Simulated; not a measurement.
# SiGeH₂ (triplet): PBE, r2SCAN, PBE0, B3LYP, CAM-B3LYP over vertical spin and charge gaps and displaced geometries, cc-pVDZ, part 2 of 3

Gaussian basis; cc-pVDZ, all electrons in the functionals. The steps go on from the part before.

### 15 r2SCAN, displaced geometry v2

in.yaml

```yaml
crystal:
  periodic: [false, false, false]
  atoms:
    - {symbol: Si, position_ang: [0.117485, -0.004906, 1.701934]}
    - {symbol: Ge, position_ang: [-0.047389, 0.003467, -0.614880]}
    - {symbol: H, position_ang: [0.029232, 1.204049, -1.564163]}
    - {symbol: H, position_ang: [0.112340, -1.317231, -1.545949]}
basis:
  gaussian: {orbitals: cc-pVDZ}
magnetization: {spin_polarized: true, initial_magnetization: 2}
hamiltonian: {xc: {name: r2SCAN}}
output: {forces: true}
```

Command:

```sh
$ dft run in.yaml --threads 1 --pin off --events-out ev --progress --plain --max-ram 2393MiB
```

Output:

```text
Functional definition: r2SCAN
  name "r2SCAN"
  cite "Furness, Kaplan, Ning, Perdew & Sun, J. Phys. Chem. Lett. 11, 8208 (2020) doi:10.1021/acs.jpclett.0c02405"
  cite "Furness, Kaplan, Ning, Perdew & Sun, J. Phys. Chem. Lett. 11, 9248 (2020) doi:10.1021/acs.jpclett.0c03077"
  parent r2scan
  parameter k0 = 0.174
  parameter k1 = 0.065
  parameter a1 = 4.9479
  exchange = r2scan_x(k0 = k0, k1 = k1, a1 = a1)
  correlation = r2scan_c
598 factors; integrals over basis functions are off by at most 1.3e-3 eV
mean field evaluation 1: about -64423.0830 eV, gradient 6.2e0 eV
mean field evaluation 2: about -64423.3071 eV, gradient 3.4e0 eV
mean field evaluation 4: about -64423.4561 eV, gradient 3.7e-1 eV
mean field evaluation 8: about -64423.4563 eV, gradient 2.7e-2 eV
mean field evaluation 16: about -64423.4563 eV, gradient 2.0e-4 eV
mean field -64423.45634272 eV, -2367.5183528078 hartree, gradient 5.0e-5 eV, S^2 2.015009; 3 other end points of the search recorded, 0 dependent functions left out
the calculation of the forces begins
reference -64423.45635301 eV, -2367.5183531861 hartree; 25, 23 occupied and 30, 32 virtual orbitals, 598 factors
Total energy: -64423.45635301 eV, -2367.5183531861 hartree
Atom 0 at     0.117485    -0.004906     1.701934 Å, force    -0.023260     0.022637     0.212815 eV/Å
Atom 1 at    -0.047389     0.003467    -0.614880 Å, force     0.176615    -1.050362    -0.421975 eV/Å
Atom 2 at     0.029232     1.204049    -1.564163 Å, force    -0.021929     0.246056    -0.250230 eV/Å
Atom 3 at     0.112340    -1.317231    -1.545949 Å, force    -0.131426     0.781669     0.459390 eV/Å
Dipole moment:    -0.036316     0.031818    -0.231063 e Å
```

Wall time 7 s (1 thread of Arm Neoverse V1, shared host).

From the report: ⟨S²⟩ of the determinant 2.015 (pure triplet: 2.00).

From charge 0, triplet: +0.048 eV.

### 16 PBE0, charge 0, triplet

in.yaml

```yaml
crystal:
  periodic: [false, false, false]
  atoms:
    - {symbol: Si, position_ang: [0.000000, 0.000000, 1.710377]}
    - {symbol: Ge, position_ang: [0.000000, 0.000000, -0.618031]}
    - {symbol: H, position_ang: [0.000000, 1.233005, -1.559134]}
    - {symbol: H, position_ang: [0.000000, -1.233005, -1.559134]}
basis:
  gaussian: {orbitals: cc-pVDZ}
magnetization: {spin_polarized: true, initial_magnetization: 2}
hamiltonian: {xc: {name: PBE0}}
output: {orbitals: {seedname: orbitals}}
```

Launched as before.

Output (excerpt; [...] marks lines left out):

```text
Functional definition: PBE0
  name "PBE0"
  cite "Adamo & Barone, J. Chem. Phys. 110, 6158 (1999) doi:10.1063/1.478522"
  cite "Perdew, Burke & Ernzerhof, Phys. Rev. Lett. 77, 3865 (1996) doi:10.1103/PhysRevLett.77.3865"
  parent pbe
[...]
598 factors; integrals over basis functions are off by at most 1.2e-3 eV
[...]
mean field -64414.15916556 eV, -2367.1766878491 hartree, gradient 7.3e-5 eV, S^2 2.008162; 3 other end points of the search recorded, 0 dependent functions left out
reference -64414.15918941 eV, -2367.1766887257 hartree; 25, 23 occupied and 30, 32 virtual orbitals, 598 factors
Total energy: -64414.15918941 eV, -2367.1766887257 hartree
```

Wall time 2.8 s (1 thread of Arm Neoverse V1, shared host).

From the report: ⟨S²⟩ of the determinant 2.008 (pure triplet: 2.00).

### 17 PBE0, charge 0, singlet

Changes to in.yaml since step 16:

```diff
@@ -9,4 +9,4 @@
   gaussian: {orbitals: cc-pVDZ}
-magnetization: {spin_polarized: true, initial_magnetization: 2}
+magnetization: {spin_polarized: true, initial_magnetization: 0}
 hamiltonian: {xc: {name: PBE0}}
-output: {orbitals: {seedname: orbitals}}
+output: {forces: true, orbitals: {seedname: orbitals}}
```

The command is unchanged.

Output:

```text
Functional definition: PBE0
  name "PBE0"
  cite "Adamo & Barone, J. Chem. Phys. 110, 6158 (1999) doi:10.1063/1.478522"
  cite "Perdew, Burke & Ernzerhof, Phys. Rev. Lett. 77, 3865 (1996) doi:10.1103/PhysRevLett.77.3865"
  parent pbe
  parameter a = 0.25
  parameter kappa = 0.804
  parameter beta = 0.06672455060314922
  exchange = (1 - a)*pbe_x(kappa = kappa, mu = beta*pi^2/3) + a*exact_x
  correlation = pbe_c(beta = beta)
598 factors; integrals over basis functions are off by at most 1.2e-3 eV
mean field evaluation 1: about -64413.5374 eV, gradient 7.9e0 eV
mean field evaluation 2: about -64411.7788 eV, gradient 1.5e1 eV
mean field evaluation 4: about -64414.2478 eV, gradient 6.6e-1 eV
mean field evaluation 8: about -64414.2641 eV, gradient 2.8e-2 eV
mean field evaluation 16: about -64414.2863 eV, gradient 4.6e-1 eV
mean field evaluation 32: about -64413.5374 eV, gradient 7.9e0 eV
mean field -64414.29996585 eV, -2367.1818621642 hartree, gradient 1.8e-5 eV, S^2 0.367107; 8 other end points of the search recorded, 0 dependent functions left out
the calculation of the forces begins
reference -64414.29998825 eV, -2367.1818629873 hartree; 24, 24 occupied and 31, 31 virtual orbitals, 598 factors
Total energy: -64414.29998825 eV, -2367.1818629873 hartree
Atom 0 at     0.000000     0.000000     1.710377 Å, force    -0.000000    -0.000000    -0.908423 eV/Å
Atom 1 at     0.000000     0.000000    -0.618031 Å, force    -0.000000    -0.000000     0.602036 eV/Å
Atom 2 at     0.000000     1.233005    -1.559134 Å, force    -0.000000     0.033744     0.153194 eV/Å
Atom 3 at     0.000000    -1.233005    -1.559134 Å, force     0.000000    -0.033744     0.153194 eV/Å
Dipole moment:    -0.000000    -0.000000    -0.054218 e Å
```

It took 8 s on 1 thread of Arm Neoverse V1, shared host.

From the report: ⟨S²⟩ of the determinant 0.367 (pure singlet: 0.00).

From charge 0, triplet: -0.141 eV.

### 18 PBE0, charge 0, quintet

Changes to in.yaml since step 17:

```diff
@@ -9,4 +9,4 @@
   gaussian: {orbitals: cc-pVDZ}
-magnetization: {spin_polarized: true, initial_magnetization: 0}
+magnetization: {spin_polarized: true, initial_magnetization: 4}
 hamiltonian: {xc: {name: PBE0}}
-output: {forces: true, orbitals: {seedname: orbitals}}
+output: {orbitals: {seedname: orbitals}}
```

Launched as before.

Output (excerpt; [...] marks lines left out):

```text
Functional definition: PBE0
  name "PBE0"
  cite "Adamo & Barone, J. Chem. Phys. 110, 6158 (1999) doi:10.1063/1.478522"
  cite "Perdew, Burke & Ernzerhof, Phys. Rev. Lett. 77, 3865 (1996) doi:10.1103/PhysRevLett.77.3865"
  parent pbe
[...]
598 factors; integrals over basis functions are off by at most 1.2e-3 eV
[...]
mean field -64411.69478438 eV, -2367.0861235112 hartree, gradient 3.1e-5 eV, S^2 6.003536; 0 other end points of the search recorded, 0 dependent functions left out
reference -64411.69480928 eV, -2367.0861244262 hartree; 26, 22 occupied and 29, 33 virtual orbitals, 598 factors
Total energy: -64411.69480928 eV, -2367.0861244262 hartree
```

Run time: 2.5 s. Hardware: 1 thread of Arm Neoverse V1, shared host.

From the report: ⟨S²⟩ of the determinant 6.004 (pure quintet: 6.00).

From charge 0, triplet: +2.464 eV.

### 19 PBE0, charge 1, doublet

Changes to in.yaml since step 18:

```diff
@@ -9,4 +9,5 @@
   gaussian: {orbitals: cc-pVDZ}
-magnetization: {spin_polarized: true, initial_magnetization: 4}
+total_charge: 1
+magnetization: {spin_polarized: true, initial_magnetization: 1}
 hamiltonian: {xc: {name: PBE0}}
-output: {orbitals: {seedname: orbitals}}
+output: {forces: true, orbitals: {seedname: orbitals}}
```

Launched as before.

Output:

```text
Functional definition: PBE0
  name "PBE0"
  cite "Adamo & Barone, J. Chem. Phys. 110, 6158 (1999) doi:10.1063/1.478522"
  cite "Perdew, Burke & Ernzerhof, Phys. Rev. Lett. 77, 3865 (1996) doi:10.1103/PhysRevLett.77.3865"
  parent pbe
  parameter a = 0.25
  parameter kappa = 0.804
  parameter beta = 0.06672455060314922
  exchange = (1 - a)*pbe_x(kappa = kappa, mu = beta*pi^2/3) + a*exact_x
  correlation = pbe_c(beta = beta)
598 factors; integrals over basis functions are off by at most 1.2e-3 eV
mean field evaluation 1: about -64405.2656 eV, gradient 1.1e1 eV
mean field evaluation 2: about -64404.3067 eV, gradient 1.5e1 eV
mean field evaluation 4: about -64406.6055 eV, gradient 4.7e-1 eV
mean field evaluation 8: about -64406.6230 eV, gradient 7.6e-3 eV
mean field evaluation 16: about -64406.6230 eV, gradient 3.1e-5 eV
mean field -64406.62299328 eV, -2366.8997386260 hartree, gradient 2.9e-5 eV, S^2 0.754167; 2 other end points of the search recorded, 0 dependent functions left out
the calculation of the forces begins
reference -64406.62301604 eV, -2366.8997394623 hartree; 24, 23 occupied and 31, 32 virtual orbitals, 598 factors
Total energy: -64406.62301604 eV, -2366.8997394623 hartree
Atom 0 at     0.000000     0.000000     1.710377 Å, force    -0.000000    -0.000000     0.605047 eV/Å
Atom 1 at     0.000000     0.000000    -0.618031 Å, force     0.000000    -0.000000    -1.294874 eV/Å
Atom 2 at     0.000000     1.233005    -1.559134 Å, force     0.000000     0.025643     0.344914 eV/Å
Atom 3 at     0.000000    -1.233005    -1.559134 Å, force    -0.000000    -0.025643     0.344914 eV/Å
Dipole moment:     0.000000     0.000000     0.410553 e Å
```

Wall time 3.7 s (1 thread of Arm Neoverse V1, shared host).

From the report: ⟨S²⟩ of the determinant 0.754 (pure doublet: 0.75).

From charge 0, triplet: +7.536 eV.

### 20 PBE0, charge 1, quartet

Changes to in.yaml since step 19:

```diff
@@ -10,3 +10,3 @@
 total_charge: 1
-magnetization: {spin_polarized: true, initial_magnetization: 1}
+magnetization: {spin_polarized: true, initial_magnetization: 3}
 hamiltonian: {xc: {name: PBE0}}
```

Launched as before.

Output:

```text
Functional definition: PBE0
  name "PBE0"
  cite "Adamo & Barone, J. Chem. Phys. 110, 6158 (1999) doi:10.1063/1.478522"
  cite "Perdew, Burke & Ernzerhof, Phys. Rev. Lett. 77, 3865 (1996) doi:10.1103/PhysRevLett.77.3865"
  parent pbe
  parameter a = 0.25
  parameter kappa = 0.804
  parameter beta = 0.06672455060314922
  exchange = (1 - a)*pbe_x(kappa = kappa, mu = beta*pi^2/3) + a*exact_x
  correlation = pbe_c(beta = beta)
598 factors; integrals over basis functions are off by at most 1.2e-3 eV
mean field evaluation 1: about -64403.8715 eV, gradient 1.0e1 eV
mean field evaluation 2: about -64402.9407 eV, gradient 1.4e1 eV
mean field evaluation 4: about -64405.1056 eV, gradient 3.1e-1 eV
mean field evaluation 8: about -64405.1300 eV, gradient 6.0e-2 eV
mean field evaluation 16: about -64405.1302 eV, gradient 1.0e-4 eV
mean field -64405.13018649 eV, -2366.8448789884 hartree, gradient 2.6e-5 eV, S^2 3.751853; 0 other end points of the search recorded, 0 dependent functions left out
the calculation of the forces begins
reference -64405.13021063 eV, -2366.8448798755 hartree; 25, 22 occupied and 30, 33 virtual orbitals, 598 factors
Total energy: -64405.13021063 eV, -2366.8448798755 hartree
Atom 0 at     0.000000     0.000000     1.710377 Å, force     0.000000    -0.000000    -0.390830 eV/Å
Atom 1 at     0.000000     0.000000    -0.618031 Å, force    -0.000000     0.000000    -0.858751 eV/Å
Atom 2 at     0.000000     1.233005    -1.559134 Å, force     0.000000     0.275885     0.624790 eV/Å
Atom 3 at     0.000000    -1.233005    -1.559134 Å, force     0.000000    -0.275885     0.624790 eV/Å
Dipole moment:     0.000000    -0.000000     0.344589 e Å
```

It took 3.2 s on 1 thread of Arm Neoverse V1, shared host.

From the report: ⟨S²⟩ of the determinant 3.752 (pure quartet: 3.75).

From charge 0, triplet: +9.029 eV.

Orbitals, density, ELF and potential are computed afterwards from the orbital file.

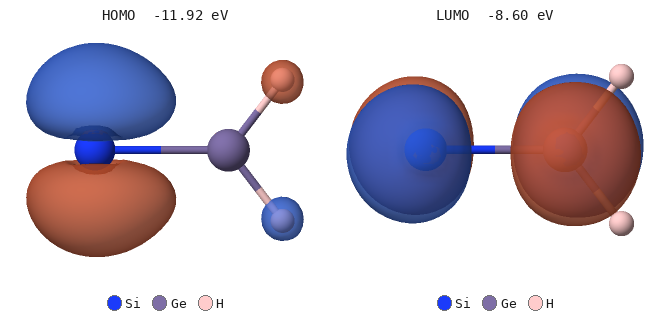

Frontier orbitals at PBE0/cc-pVDZ (alpha spin); each surface holds 70 % of the orbital's density, blue and red mark the sign.

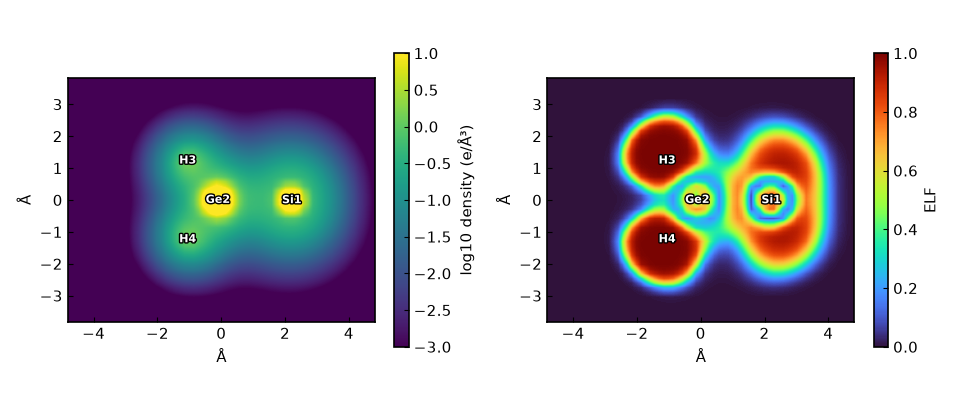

Density (left) and ELF (right) in a plane through or near 4 of the atoms.

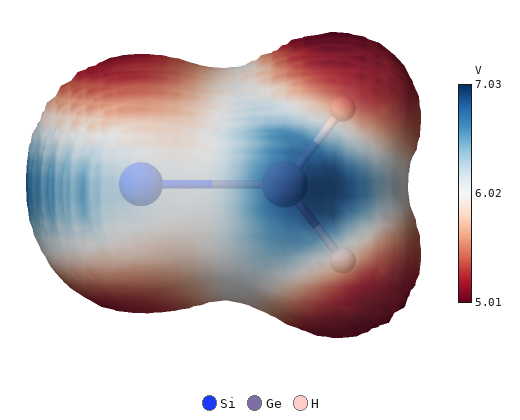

Electrostatic potential on the surface of density 0.002 e/bohr³; red is low, blue high. It runs from 5.01 to 7.03 V.

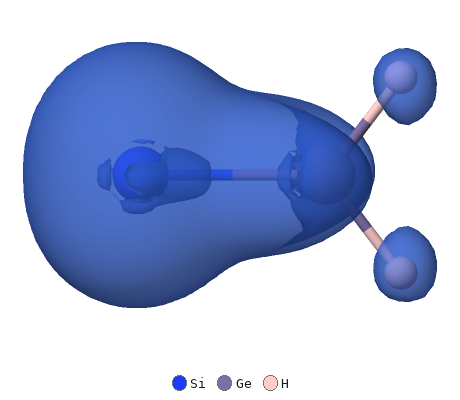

Spin density at ±0.04 e/Å³ (alpha excess blue, beta excess red).

### 21 PBE0, displaced geometry v1

in.yaml

```yaml
crystal:
  periodic: [false, false, false]
  atoms:
    - {symbol: Si, position_ang: [0.000673, 0.011182, 1.719025]}
    - {symbol: Ge, position_ang: [-0.000161, -0.004960, -0.620536]}
    - {symbol: H, position_ang: [0.047803, 1.287355, -1.604252]}
    - {symbol: H, position_ang: [-0.054973, -1.241469, -1.574450]}
basis:
  gaussian: {orbitals: cc-pVDZ}
magnetization: {spin_polarized: true, initial_magnetization: 2}
hamiltonian: {xc: {name: PBE0}}
output: {orbitals: {seedname: orbitals}}
```

Launched as before.

Output (excerpt; [...] marks lines left out):

```text
Functional definition: PBE0
  name "PBE0"
  cite "Adamo & Barone, J. Chem. Phys. 110, 6158 (1999) doi:10.1063/1.478522"
  cite "Perdew, Burke & Ernzerhof, Phys. Rev. Lett. 77, 3865 (1996) doi:10.1103/PhysRevLett.77.3865"
  parent pbe
[...]
598 factors; integrals over basis functions are off by at most 1.3e-3 eV
[...]
mean field -64414.12629876 eV, -2367.1754800165 hartree, gradient 8.5e-5 eV, S^2 2.008136; 2 other end points of the search recorded, 0 dependent functions left out
reference -64414.12632266 eV, -2367.1754808948 hartree; 25, 23 occupied and 30, 32 virtual orbitals, 598 factors
Total energy: -64414.12632266 eV, -2367.1754808948 hartree
```

Run time: 2.8 s. Hardware: 1 thread of Arm Neoverse V1, shared host.

From the report: ⟨S²⟩ of the determinant 2.008 (pure triplet: 2.00).

From charge 0, triplet: +0.033 eV.

### 22 PBE0, displaced geometry v2

in.yaml

```yaml
crystal:
  periodic: [false, false, false]
  atoms:
    - {symbol: Si, position_ang: [0.117485, -0.004906, 1.701934]}
    - {symbol: Ge, position_ang: [-0.047389, 0.003467, -0.614880]}
    - {symbol: H, position_ang: [0.029232, 1.204049, -1.564163]}
    - {symbol: H, position_ang: [0.112340, -1.317231, -1.545949]}
basis:
  gaussian: {orbitals: cc-pVDZ}
magnetization: {spin_polarized: true, initial_magnetization: 2}
hamiltonian: {xc: {name: PBE0}}
output: {forces: true, orbitals: {seedname: orbitals}}
```

The command is unchanged.

Output:

```text
Functional definition: PBE0
  name "PBE0"
  cite "Adamo & Barone, J. Chem. Phys. 110, 6158 (1999) doi:10.1063/1.478522"
  cite "Perdew, Burke & Ernzerhof, Phys. Rev. Lett. 77, 3865 (1996) doi:10.1103/PhysRevLett.77.3865"
  parent pbe
  parameter a = 0.25
  parameter kappa = 0.804
  parameter beta = 0.06672455060314922
  exchange = (1 - a)*pbe_x(kappa = kappa, mu = beta*pi^2/3) + a*exact_x
  correlation = pbe_c(beta = beta)
598 factors; integrals over basis functions are off by at most 1.3e-3 eV
mean field evaluation 1: about -64413.8507 eV, gradient 4.9e0 eV
mean field evaluation 2: about -64414.0580 eV, gradient 1.7e0 eV
mean field evaluation 4: about -64414.0941 eV, gradient 3.3e-1 eV
mean field evaluation 8: about -64414.1099 eV, gradient 4.1e-2 eV
mean field evaluation 16: about -64414.1100 eV, gradient 2.0e-4 eV
mean field -64414.10997239 eV, -2367.1748800333 hartree, gradient 5.0e-5 eV, S^2 2.009877; 2 other end points of the search recorded, 0 dependent functions left out
the calculation of the forces begins
reference -64414.10999653 eV, -2367.1748809205 hartree; 25, 23 occupied and 30, 32 virtual orbitals, 598 factors
Total energy: -64414.10999653 eV, -2367.1748809205 hartree
Atom 0 at     0.117485    -0.004906     1.701934 Å, force    -0.029755     0.022403     0.227338 eV/Å
Atom 1 at    -0.047389     0.003467    -0.614880 Å, force     0.203189    -1.074340    -0.442186 eV/Å
Atom 2 at     0.029232     1.204049    -1.564163 Å, force    -0.031956     0.276583    -0.256579 eV/Å
Atom 3 at     0.112340    -1.317231    -1.545949 Å, force    -0.141479     0.775354     0.471427 eV/Å
Dipole moment:    -0.034236     0.031891    -0.226515 e Å
```

It took 3.5 s on 1 thread of Arm Neoverse V1, shared host.

From the report: ⟨S²⟩ of the determinant 2.010 (pure triplet: 2.00).

From charge 0, triplet: +0.049 eV.

Orbitals, density, ELF and potential are computed afterwards from the orbital file.

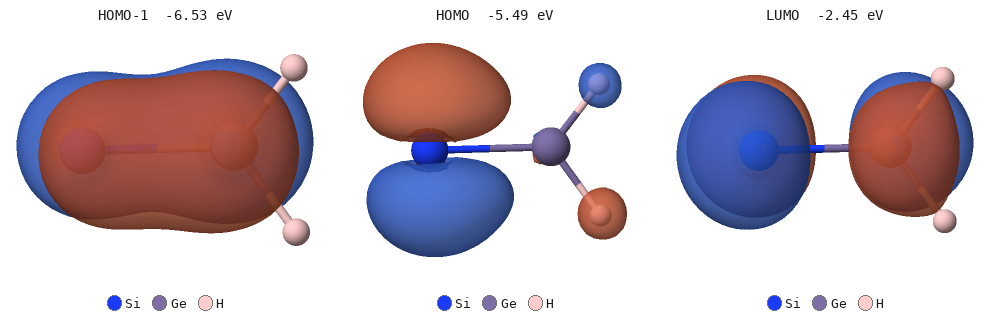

Frontier orbitals at PBE0/cc-pVDZ (alpha spin); each surface holds 70 % of the orbital's density, blue and red mark the sign.

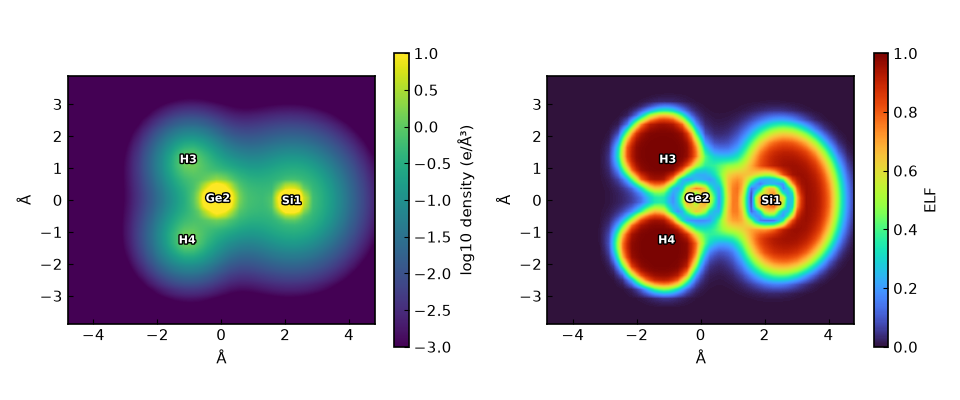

Density (left) and ELF (right) in a plane through or near 4 of the atoms.

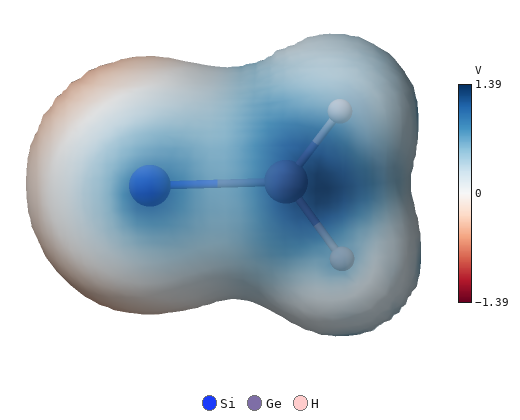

The potential that a unit positive charge feels on the 0.002 e/bohr³ surface, from -0.36 V near Si1 to 1.39 V near Ge2.

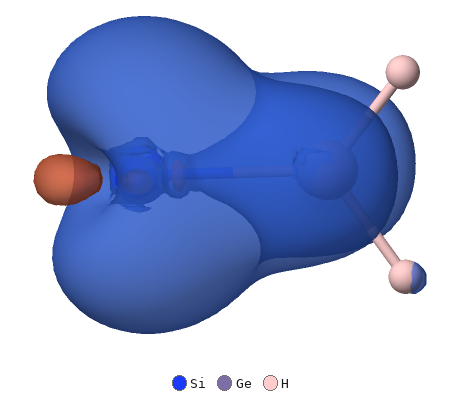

Spin density at ±0.02 e/Å³ (alpha excess blue, beta excess red).

### 23 B3LYP, charge 0, triplet

in.yaml

```yaml
crystal:
  periodic: [false, false, false]
  atoms:
    - {symbol: Si, position_ang: [0.000000, 0.000000, 1.710377]}
    - {symbol: Ge, position_ang: [0.000000, 0.000000, -0.618031]}
    - {symbol: H, position_ang: [0.000000, 1.233005, -1.559134]}
    - {symbol: H, position_ang: [0.000000, -1.233005, -1.559134]}
basis:
  gaussian: {orbitals: cc-pVDZ}
magnetization: {spin_polarized: true, initial_magnetization: 2}
hamiltonian: {xc: {name: B3LYP}}
```

The command is unchanged.

Output (excerpt; [...] marks lines left out):

```text
Functional definition: B3LYP
  name "B3LYP"
  cite "Stephens, Devlin, Chabalowski & Frisch, J. Phys. Chem. 98, 11623 (1994) doi:10.1021/j100096a001"
  cite "Becke, Phys. Rev. A 38, 3098 (1988) doi:10.1103/PhysRevA.38.3098"
  cite "Lee, Yang & Parr, Phys. Rev. B 37, 785 (1988) doi:10.1103/PhysRevB.37.785"
  cite "Vosko, Wilk & Nusair, Can. J. Phys. 58, 1200 (1980) doi:10.1139/p80-159"
[...]
598 factors; integrals over basis functions are off by at most 1.2e-3 eV
[...]
mean field -64426.40257848 eV, -2367.6266249749 hartree, gradient 7.2e-5 eV, S^2 2.005187; 1 other end points of the search recorded, 0 dependent functions left out
reference -64426.40279141 eV, -2367.6266327999 hartree; 25, 23 occupied and 30, 32 virtual orbitals, 598 factors
Total energy: -64426.40279141 eV, -2367.6266327999 hartree
```

It took 2.6 s on 1 thread of Arm Neoverse V1, shared host.

From the report: ⟨S²⟩ of the determinant 2.005 (pure triplet: 2.00).

### 24 B3LYP, charge 0, singlet

Changes to in.yaml since step 23:

```diff
@@ -9,3 +9,3 @@
   gaussian: {orbitals: cc-pVDZ}
-magnetization: {spin_polarized: true, initial_magnetization: 2}
+magnetization: {spin_polarized: true, initial_magnetization: 0}
 hamiltonian: {xc: {name: B3LYP}}
```

Launched as before.

Output (excerpt; [...] marks lines left out):

```text
Functional definition: B3LYP
  name "B3LYP"
  cite "Stephens, Devlin, Chabalowski & Frisch, J. Phys. Chem. 98, 11623 (1994) doi:10.1021/j100096a001"
  cite "Becke, Phys. Rev. A 38, 3098 (1988) doi:10.1103/PhysRevA.38.3098"
  cite "Lee, Yang & Parr, Phys. Rev. B 37, 785 (1988) doi:10.1103/PhysRevB.37.785"
  cite "Vosko, Wilk & Nusair, Can. J. Phys. 58, 1200 (1980) doi:10.1139/p80-159"
[...]
598 factors; integrals over basis functions are off by at most 1.2e-3 eV
[...]
mean field -64426.66770941 eV, -2367.6363683571 hartree, gradient 2.3e-5 eV, S^2 0.249614; 8 other end points of the search recorded, 0 dependent functions left out
reference -64426.66791884 eV, -2367.6363760536 hartree; 24, 24 occupied and 31, 31 virtual orbitals, 598 factors
Total energy: -64426.66791884 eV, -2367.6363760536 hartree
```

Wall time 8.5 s (1 thread of Arm Neoverse V1, shared host).

From the report: ⟨S²⟩ of the determinant 0.250 (pure singlet: 0.00).

From charge 0, triplet: -0.265 eV.

### 25 B3LYP, charge 0, quintet

Changes to in.yaml since step 24:

```diff
@@ -9,3 +9,3 @@
   gaussian: {orbitals: cc-pVDZ}
-magnetization: {spin_polarized: true, initial_magnetization: 0}
+magnetization: {spin_polarized: true, initial_magnetization: 4}
 hamiltonian: {xc: {name: B3LYP}}
```

The command is unchanged.

Output (excerpt; [...] marks lines left out):

```text
Functional definition: B3LYP
  name "B3LYP"
  cite "Stephens, Devlin, Chabalowski & Frisch, J. Phys. Chem. 98, 11623 (1994) doi:10.1021/j100096a001"
  cite "Becke, Phys. Rev. A 38, 3098 (1988) doi:10.1103/PhysRevA.38.3098"
  cite "Lee, Yang & Parr, Phys. Rev. B 37, 785 (1988) doi:10.1103/PhysRevB.37.785"
  cite "Vosko, Wilk & Nusair, Can. J. Phys. 58, 1200 (1980) doi:10.1139/p80-159"
[...]
598 factors; integrals over basis functions are off by at most 1.2e-3 eV
[...]
mean field -64423.65382549 eV, -2367.5256101656 hartree, gradient 2.1e-5 eV, S^2 6.002197; 0 other end points of the search recorded, 0 dependent functions left out
reference -64423.65403686 eV, -2367.5256179335 hartree; 26, 22 occupied and 29, 33 virtual orbitals, 598 factors
Total energy: -64423.65403686 eV, -2367.5256179335 hartree
```

Wall time 2.5 s (1 thread of Arm Neoverse V1, shared host).

From the report: ⟨S²⟩ of the determinant 6.002 (pure quintet: 6.00).

From charge 0, triplet: +2.749 eV.

[end of part 2 of 3]
